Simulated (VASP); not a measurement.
# The band structure of LaRhSi₃

LaRhSi₃, tetragonal, space group I4mm (No. 107), with a = 4.270 Å and c = 9.869 Å. The bands below were calculated in VASP with the LDA functional and spin–orbit coupling (7 × 7 × 7 k-points). Zero is the Fermi level.

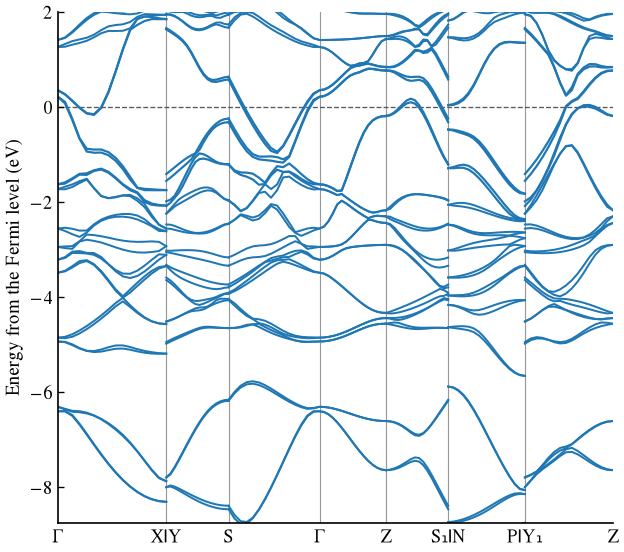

There is no gap: six bands pass through the Fermi level on the path. The lowest of them runs from −2.36 eV between P and N (about 7 % of the way from P) to 0.10 eV between Z and S₁ (about 40 % of the way from Z). Another, higher up, runs from −2.36 eV at P to 0.17 eV between Z and S₁ (about 40 % of the way from Z).

Run time: 4.2 min on 4 MPI ranks of Intel Xeon 6975P-C (Granite Rapids), shared host (VASP, SCF and bands, LDA, spin-orbit, LaSi3Rh, 5 atoms, k-mesh 7×7×7, cutoff 400 eV).
